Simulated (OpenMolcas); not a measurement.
## Multiconfigurational calculation for Cr⁴⁺

Cr⁴⁺, among 8 point charges of −0.98 e at 1.87 Å, cube (Oh), whose field is part of the energies. Computed at this level: state-averaged SS-CASPT2, IPEA shift 0.25, imaginary shift 0.1 hartree, closed shells 3s 3p correlated, active space 2 electrons in the shell 3d, basis ANO-RCC-VDZP, DKH2 scalar Hamiltonian, spin-orbit coupling by RASSI with atomic mean-field integrals (OpenMolcas).

### The input
```
&GATEWAY
Coord
1

Cr 0.0 0.0 0.0
Basis=ANO-RCC-VDZP
Group=XYZ
NoMove
AngMom=0.0 0.0 0.0
AMFI
XField
4 Angstrom 0
1.079645 1.079645 1.079645 -0.980000
1.079645 1.079645 -1.079645 -0.980000
1.079645 -1.079645 1.079645 -0.980000
1.079645 -1.079645 -1.079645 -0.980000
&SEWARD
&RASSCF
FileOrb=start.orb
Symmetry=1
Spin=3
nActEl=2 0 0
Inactive=3 6
Ras2=5 0
CIRoot=10 10 1
SDav=10
CIMx=300
Iter=120 100
PrWF=0.3
OrbListing=Nothing
MaxOrb=0
>>> COPY $Project.JobIph JOB001
&RASSCF
FileOrb=start.orb
Symmetry=1
Spin=1
nActEl=2 0 0
Inactive=3 6
Ras2=5 0
CIRoot=15 15 1
SDav=15
CIMx=300
Iter=120 100
PrWF=0.3
OrbListing=Nothing
MaxOrb=0
>>> COPY $Project.JobIph JOB002
&RASSI
NrOfJobIphs=2 10 15
1 2 3 4 5 6 7 8 9 10
1 2 3 4 5 6 7 8 9 10 11 12 13 14 15
IphNames
JOB001
JOB002
EJob
SpinOrbit
DIPRint=1.0
SOCoupling=1000.0
Subsets=2
Property=9
'ANGMOM' 1 'ANGMOM' 2 'ANGMOM' 3 'MLTPL  1' 1 'MLTPL  1' 2 'MLTPL  1' 3
'AMFI' 1 'AMFI' 2 'AMFI' 3
SOProperty=3
'ANGMOM' 1 'ANGMOM' 2 'ANGMOM' 3
>>> COPY JOB001 $Project.JobIph
&CASPT2
Multistate=10 1 2 3 4 5 6 7 8 9 10
NoMult
Frozen=2 3
IPEA=0.25
Imaginary=0.1
MaxIter=60
WThr=0.0 0.3 0.05
PrWF=0.5
NoMix
>>> COPY JOB002 $Project.JobIph
&CASPT2
Multistate=15 1 2 3 4 5 6 7 8 9 10 11 12 13 14 15
NoMult
Frozen=2 3
IPEA=0.25
Imaginary=0.1
MaxIter=60
WThr=0.0 0.3 0.05
PrWF=0.5
NoMix
```

The file start.orb holds starting orbitals from an earlier step. A driver script formed the levels outside the program, from RASSI's spin-orbit matrix and the CASPT2 energies (for multi-state variants, the effective Hamiltonian), averaged over the components of each term or state. The log and the time are those of the CASPT2 step.

Command:
```bash
OMP_NUM_THREADS=1 MOLCAS_MEM=1689 MOLCAS_PROJECT=a pymolcas a.inp > a.log  # once for each step of the input, in one work folder
```

### Log (extracts)
```
--- CASPT2 ---
Orbital specifications:
      -----------------------

      Symmetry species                           1   2
                                                ag  au
      Frozen orbitals                            2   3
      Inactive orbitals                          1   3
      Active orbitals                            5   0
      Secondary orbitals                         7  13
      Deleted orbitals                           0   0
      Number of basis functions                 15  19
Type of calculation                        SS-CASPT2
      Fock operator                              state-specific
      IPEA shift                                 0.25
      Real shift                                 0.00
      Imaginary shift                            0.10
      The input orbitals will be transformed to quasi-canonical
Reference energy:       -1054.8844195875
      E2 (Non-variational):      -0.2268626749
      Shift correction:          -0.0000609394
      E2 (Variational):          -0.2269236143
      Total energy:           -1055.1113432019
      Residual norm:              0.0000000348
      Reference weight:           0.96538
      Contributions to the CASPT2 correlation energy
      Active & Virtual Only:         -0.0031466985
      One Inactive Excited:          -0.0764629336
      Two Inactive Excited:          -0.1472530429
Reference energy:       -1054.8754493802
      E2 (Non-variational):      -0.2285027016
      Shift correction:          -0.0000630234
      E2 (Variational):          -0.2285657250
      Total energy:           -1055.1040151052
      Residual norm:              0.0000001657
      Reference weight:           0.96476
      Contributions to the CASPT2 correlation energy
      Active & Virtual Only:         -0.0032998323
      One Inactive Excited:          -0.0772958833
      Two Inactive Excited:          -0.1479069860
::    CASPT2 Root  1     Total energy:  -1055.11134320
::    CASPT2 Root  2     Total energy:  -1055.10401511
::    CASPT2 Root  3     Total energy:  -1055.10278456
::    CASPT2 Root  4     Total energy:  -1055.10459613
::    CASPT2 Root  5     Total energy:  -1055.09567354
::    CASPT2 Root  6     Total energy:  -1055.09536872
::    CASPT2 Root  7     Total energy:  -1055.09669810
::    CASPT2 Root  8     Total energy:  -1055.02927655
::    CASPT2 Root  9     Total energy:  -1055.02895725
::    CASPT2 Root 10     Total energy:  -1055.02895691
--- CASPT2 ---
Orbital specifications:
      -----------------------

      Symmetry species                           1   2
                                                ag  au
      Frozen orbitals                            2   3
      Inactive orbitals                          1   3
      Active orbitals                            5   0
      Secondary orbitals                         7  13
      Deleted orbitals                           0   0
      Number of basis functions                 15  19
Type of calculation                        SS-CASPT2
      Fock operator                              state-specific
      IPEA shift                                 0.25
      Real shift                                 0.00
      Imaginary shift                            0.10
      The input orbitals will be transformed to quasi-canonical
Reference energy:       -1054.8061912772
      E2 (Non-variational):      -0.2415474805
      Shift correction:          -0.0000734264
      E2 (Variational):          -0.2416209068
      Total energy:           -1055.0478121840
      Residual norm:              0.0000001041
      Reference weight:           0.96147
      Contributions to the CASPT2 correlation energy
      Active & Virtual Only:         -0.0080458359
      One Inactive Excited:          -0.0776888965
      Two Inactive Excited:          -0.1558127480
Reference energy:       -1054.8061912772
      E2 (Non-variational):      -0.2415331975
      Shift correction:          -0.0000734150
      E2 (Variational):          -0.2416066125
      Total energy:           -1055.0477978897
      Residual norm:              0.0000001044
      Reference weight:           0.96147
      Contributions to the CASPT2 correlation energy
      Active & Virtual Only:         -0.0080458392
      One Inactive Excited:          -0.0776887865
      Two Inactive Excited:          -0.1557985718
::    CASPT2 Root  1     Total energy:  -1055.04781218
::    CASPT2 Root  2     Total energy:  -1055.04779789
::    CASPT2 Root  3     Total energy:  -1055.04170947
::    CASPT2 Root  4     Total energy:  -1055.04186251
::    CASPT2 Root  5     Total energy:  -1055.04191675
::    CASPT2 Root  6     Total energy:  -1055.00455212
::    CASPT2 Root  7     Total energy:  -1055.00080775
::    CASPT2 Root  8     Total energy:  -1055.00139865
::    CASPT2 Root  9     Total energy:  -1055.00112390
::    CASPT2 Root 10     Total energy:  -1054.99679157
::    CASPT2 Root 11     Total energy:  -1054.99681788
::    CASPT2 Root 12     Total energy:  -1054.99377374
::    CASPT2 Root 13     Total energy:  -1054.99406094
::    CASPT2 Root 14     Total energy:  -1054.99399482
::    CASPT2 Root 15     Total energy:  -1054.86038553
```

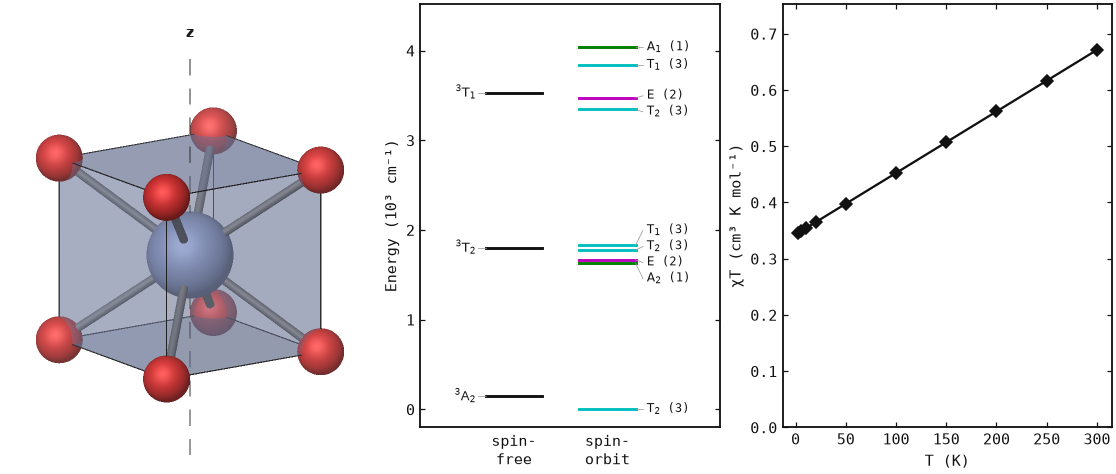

Fig. 1: Cr⁴⁺ (3d²) among 8 point charges of −0.98 e at 1.87 Å, arranged as: cube (Oh), with its levels and susceptibility. Labels give the representation in O, Td, D4 or D3 as the site allows (double group for half-integer spin) where it could be assigned and, in brackets, the degeneracy; spin-free states, where drawn, share the zero of the spin-orbit levels. Powder susceptibility by Van Vleck's formula. The ground level is T₂, 3-fold degenerate, 100 % from states of spin multiplicity 3. The next level lies at 1,630 cm⁻¹ (A₂). The lowest spin-free state is ³A₂, from the free-ion F term; of the same spin there follow at 1,660 cm⁻¹ (³T₂) and 3,390 cm⁻¹ (³T₁) above it. χT is 0.345 cm³ K mol⁻¹ at 2 K and 0.671 at 300 K, an effective moment of 2.32 μB.

### Summary

- outcome: converged; degenerate states are split by up to 398 cm⁻¹
- energy of the lowest spin-free term: −1055.11134 hartree
- energy of the lowest spin-orbit level: −1055.11201 hartree
- CASPT2 correlation energy: −0.2269 hartree
- largest spread among components of a term: 397.6 cm⁻¹
- lowest reference weight: 0.955
- hardware: 1 thread of Intel Xeon (Granite Rapids), 192 GiB of memory available, shared host
- wall time: 1.1 s

### Notes

The components of ³T2, which symmetry makes degenerate, are split by 398 cm⁻¹ in CASPT2, and those of 4 more by over 50 cm⁻¹. This is an artefact; the levels of such states rest on averages and are uncertain by about as much. Caveats: point charges lack covalency, field too small at true ligand charges.
